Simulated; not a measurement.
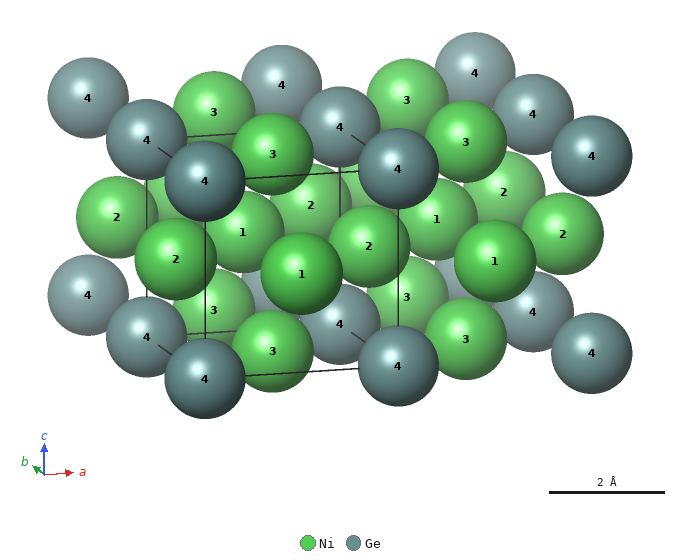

The structure (spheres-only view of the cell of the calculation, repeated 2 × 2 × 1, seen slightly off an axis; atoms are numbered from 1 in the order of the input).

**Ni$_{3}$Ge: single-point calculation**

The run: single-point calculation of Ni$_{3}$Ge (Pm-3m, 4 atoms in the cell). Method and program: DFT LDA, scalar-relativistic, plane waves, PAW, no spin polarisation.

The structure derives from a Materials Project entry. It belongs to a series of runs on one base structure; here: functional: LDA. Figures and captions count atoms from 1; the log counts them from 0 in places.

Input file
```yaml
crystal:
  lattice:
    - [3.5303341067, 0.0, 0.0]
    - [0.0, 3.5303341067, 0.0]
    - [0.0, 0.0, 3.5303341067]
  atoms:
    - { symbol: Ni, position: [0.5, 0.0, 0.5] }
    - { symbol: Ni, position: [0.0, 0.5, 0.5] }
    - { symbol: Ni, position: [0.5, 0.5, 0.0] }
    - { symbol: Ge, position: [0.0, 0.0, 0.0] }
basis:
  ecutwfc: 420
kpoints:
  mp_grid: { grid: [12, 12, 12] }
hamiltonian:
  xc: lda
scf:
  occupations: { method: gaussian, width: 0.1 }
output:
  forces: true
  stress: true
  eigenvalues: true
```

Launched with:
```bash
dft run input.yaml --threads 1 --pin off --max-ram 2560MiB --backend cpu --events-out ev --progress --plain --runs-dir out
```

Log
```
Engine: dft, x86_64-unknown-linux-gnu
Pseudopotentials: kind: paw
Pseudopotential: Ni, paw, valence charge 18, recommended cutoff 420 eV (normal), Ni.paw
Pseudopotential: Ge, paw, valence charge 14, recommended cutoff 420 eV (normal), Ge.paw
Functional definition: SPW92
  exchange = slater_x
  correlation = pw_c
Crystal: 4 atoms, lattice volume = 43.999 Å³
Basis set: ecut = 420 eV, 847 PW (Γ)
Bands: 41, of which v1, the nominal top of the filled ones, is band 34 counted from 1 (33 counted from 0)
Symmetry: 48 space group operations
Space group: Pm-3m (ITA 221), of the structure as read, at distance tolerance 3.5e-5 Å
k-points: 84 of 1728
Non-local potential: Ni, projectors of the file, l = 0: 3, l = 1: 2, l = 2: 3, l = 3: 1
Non-local potential: Ge, projectors of the file, l = 0: 2, l = 1: 2, l = 2: 3, l = 3: 1
PAW form: soft (Blöchl's): semilocal exchange-correlation on the pseudo side does not see the compensation charge
PAW frozen core: Ni, regenerated for the run's functional, and the local potential with it (the file was generated under x = pbe(κ = 0.804, μ = 0.2195149727645171), c = pbe(β = 0.06672455060314922))
PAW frozen core: Ge, regenerated for the run's functional, and the local potential with it (the file was generated under x = pbe(κ = 0.804, μ = 0.2195149727645171), c = pbe(β = 0.06672455060314922))
PAW one-centre angular grid: Ni, 590 points (default); XC on 64 Gauss nodes
PAW one-centre angular grid: Ge, 590 points (default); XC on 64 Gauss nodes
Initial density: superposition of atomic densities (neutral atoms: chi_scale 0, normalization atom), corrected by the library's trained network
Initial wavefunctions: pseudopotential atomic-orbital guess
Functional: x = slater, c = lda
SCF iter   1: F=—  HF=-21537.258180 eV  |F-HF|=—  |Δ(HF+E_count)|=         —  Δρ=1.89e-2  dr2=6.48e-2  ethr=1.77e-3  ⟨swp⟩=5.5  Hψ=11025  notcnv=0  defer=30
preconditioner: auto → Kerker (q_TF=auto, 2.934 Å⁻¹)  [metal: Δε(μ)=0.038 eV  Ē_g=13.259 eV  σ=0.100 eV  W_gap=0.21  n_scr=18 (ndim 8)  ℏωp=37.1 eV  f_vac=0.000  D(μ)=2.03/eV (n_scr^D=18)]
SCF iter   2: F=—  HF=-21537.243663 eV  |F-HF|=—  |Δ(HF+E_count)|=   1.45e-2  Δρ=4.75e-3  dr2=3.63e-3  ethr=9.54e-5  ⟨swp⟩=2.2  Hψ=6657  notcnv=0  defer=138
SCF iter   3: F=—  HF=-21537.242950 eV  |F-HF|=—  |Δ(HF+E_count)|=   7.13e-4  Δρ=1.77e-3  dr2=7.27e-4  ethr=5.34e-6  ⟨swp⟩=1.6  Hψ=3547  notcnv=0  defer=138
SCF iter   4: F=—  HF=-21537.242731 eV  |F-HF|=—  |Δ(HF+E_count)|=   2.20e-4  Δρ=4.10e-4  dr2=9.73e-5  ethr=1.07e-6  ⟨swp⟩=2.4  Hψ=4960  notcnv=0  defer=138
SCF iter   5: F=—  HF=-21537.242706 eV  |F-HF|=—  |Δ(HF+E_count)|=   2.42e-5  Δρ=2.94e-4  dr2=4.74e-5  ethr=1.43e-7  ⟨swp⟩=2.0  Hψ=3853  notcnv=0  defer=138
SCF iter   6: F=—  HF=-21537.242694 eV  |F-HF|=—  |Δ(HF+E_count)|=   1.27e-5  Δρ=4.42e-5  dr2=6.34e-7  ethr=6.97e-8  ⟨swp⟩=2.0  Hψ=4659  notcnv=0  defer=138
SCF iter   7: F=—  HF=-21537.242694 eV  |F-HF|=—  |Δ(HF+E_count)|=   6.57e-7  Δρ=2.28e-5  dr2=2.27e-7  ethr=1.47e-10  ⟨swp⟩=8.5  Hψ=15831  notcnv=0
SCF iter   8: F=-21537.242694 eV  HF=-21537.242694 eV  |F-HF|=1.07e-8  |Δ(HF+E_count)|=   7.25e-8  Δρ=5.98e-6  dr2=1.72e-8  ethr=1.47e-10  ⟨swp⟩=4.0  Hψ=11764  notcnv=0
SCF 1 converged in 8 iterations: F = -21537.242694 eV  dr2 = 1.72e-8
  greatest PAW one-centre occupation: 1.002 electrons in one spin orbital (limit 2), on the Ni atom at site 0 (counted from 0), in its partial waves of l = 1
```

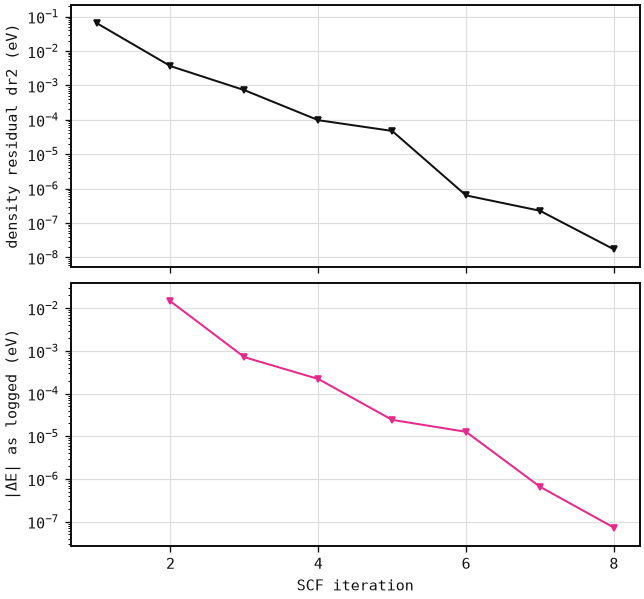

Convergence of the self-consistent field: density residual dr2 and size of the energy change against the SCF iteration. The residual falls at every step.

```
SCF converged after 8 iterations
Free energy (F): -21537.242694 eV
Harris-Foulkes:  -21537.242694 eV  (|F-HF|=1.07e-8)
Internal energy: -21537.232720 eV  (E = F + TS)
E sigma→0 (E₀):  -21537.237707 eV
Entropy (-TS):   -0.009974 eV (-2.494 meV/atom)
Fermi energy:    18.300224 eV
--- Per-component energies (eV) ---
  E_band       = -849.346914
  E_kinetic    = 970.923541
  E_local      = -12183.344648  (includes V_loc(G=0)·N_el)
  E_nonlocal   = 2344.999169
  E_hartree    = 5161.821129
  E_xc         = -332.228834
  E_vxc        = -398.012964  (∫ρ·V_xc dr)
  E_paw        = -6638.319791  (= ΣΔE_a)
  E_vpaw       = -1907.554851  (= ΣTr[D̂ρ^β])
  E_aug_tail   = 0.001359  (compensation charges beyond the density's cutoff)
  E_ewald      = -10864.295333
  E_core_change = 3.210688  (= ΣΔE_core)
  E_smearing   = -0.009974  (= −TS)
  E_closure    = -0.000000  (closes the sum)
  Σ components = -21537.242694   (vs F -21537.242694, Δ=0.00e0)
--- Forces (eV/Å), atoms counted from 1 ---
  atom   1  Ni    -0.00000000    -0.00000000     0.00000000
  atom   2  Ni     0.00000000     0.00000000    -0.00000000
  atom   3  Ni     0.00000000    -0.00000000    -0.00000000
  atom   4  Ge    -0.00000000    -0.00000000     0.00000000
  max |Σ_I F_I| component: 9.36e-29 eV/Å
--- Stress (GPa, compression-positive) ---
       -7.761247       0.000000       0.000000
        0.000000      -7.761247       0.000000
        0.000000       0.000000      -7.761247
  P = ⅓ Tr σ = -7.7612 GPa (-77.612 kbar)
--- Band table (eV; the first three rows and the last of 84) ---
  k-point 0: bands = ["-83.9836", "-83.9493", "-83.9493", "-44.8900", "-44.8900", "-44.8900", "-44.8369", "-44.8369", "-44.8369", "-44.6750", "-44.6750", "-44.6750", "-6.4375", "-6.4375", "-6.4231", "-6.4231", "-6.4231", "5.7246", "13.4000", "14.4836", "14.4836", "14.8777", "14.8777", "14.8777", "16.8343", "16.8343", "16.8343", "17.3297", "17.3297", "17.3297", "17.7234", "17.7234", "18.0213", "18.3268", "18.3268", "18.3268", "22.1592", "25.2058", "25.2058", "28.7582", "28.7582"]
  k-point 1: bands = ["-83.9831", "-83.9498", "-83.9493", "-44.8888", "-44.8888", "-44.8884", "-44.8372", "-44.8372", "-44.8370", "-44.6769", "-44.6759", "-44.6759", "-6.4372", "-6.4357", "-6.4231", "-6.4231", "-6.4231", "5.8034", "13.4102", "14.3411", "14.5383", "14.8654", "14.8654", "14.8970", "16.6026", "16.6026", "16.8117", "17.0482", "17.4922", "17.4922", "17.7234", "17.7309", "17.9875", "18.3269", "18.4773", "18.4773", "22.4122", "25.2039", "25.4846", "28.5228", "28.5908"]
  k-point 2: bands = ["-83.9816", "-83.9513", "-83.9493", "-44.8853", "-44.8853", "-44.8838", "-44.8384", "-44.8384", "-44.8373", "-44.6823", "-44.6782", "-44.6782", "-6.4363", "-6.4309", "-6.4231", "-6.4231", "-6.4228", "6.0357", "13.2827", "14.0312", "14.6964", "14.8226", "14.8226", "14.9524", "16.3142", "16.3142", "16.6332", "16.7472", "17.5317", "17.5317", "17.6533", "17.7183", "17.8915", "18.3272", "18.9826", "18.9826", "22.7873", "25.1990", "26.2996", "27.9370", "27.9370"]
  k-point 83: bands = ["-83.9606", "-83.9606", "-83.9606", "-44.9142", "-44.9142", "-44.9142", "-44.8338", "-44.7850", "-44.7850", "-44.7850", "-44.6433", "-44.6433", "-6.4361", "-6.4361", "-6.4361", "-6.3985", "-6.3985", "9.2356", "14.1664", "14.1664", "14.1664", "14.4950", "14.4950", "14.4950", "16.1056", "16.1056", "16.1056", "16.9671", "16.9671", "16.9671", "17.1297", "17.1297", "17.7798", "18.0979", "18.0979", "18.0979", "18.9595", "22.4960", "22.4960", "22.4960", "35.5117"]
```

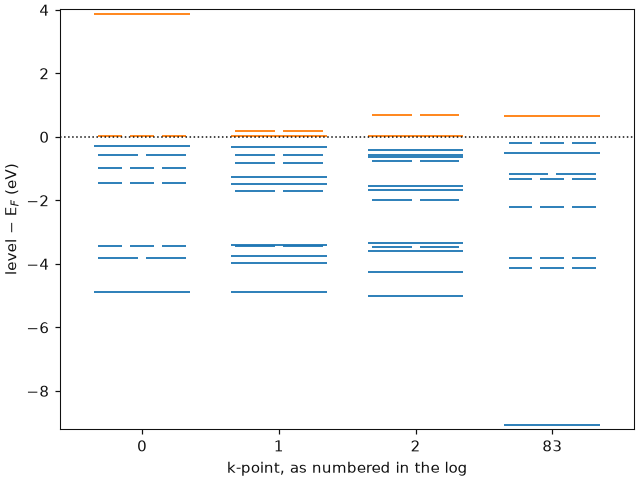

Kohn–Sham levels near the Fermi level (dotted) at the few k-points that the log prints; levels within 0.02 eV of each other stand side by side. The system is metallic on the full mesh.

Key numbers

- outcome: converged
- space group (tolerance 0.01 Å): Pm-3m (221)
- electrons treated: 68
- free energy: −21537.2427 eV
- Fermi energy: 18.300 eV
- gap on the k-point mesh: none (metallic)
- pressure: −7.76 GPa
- largest force (length of the vector): under 0.001 eV/Å
- hardware: 1 thread of Intel Xeon @ 2.50GHz (Skylake/Cascade Lake), 32 GiB of memory available, shared host
- wall time: 7.7 s
- peak memory: 0.46 GiB

Notes

The run has no spin polarisation, so a magnetic state may lie lower. The cell is under a tension of 7.8 GPa at this level, so it is not at its equilibrium volume.
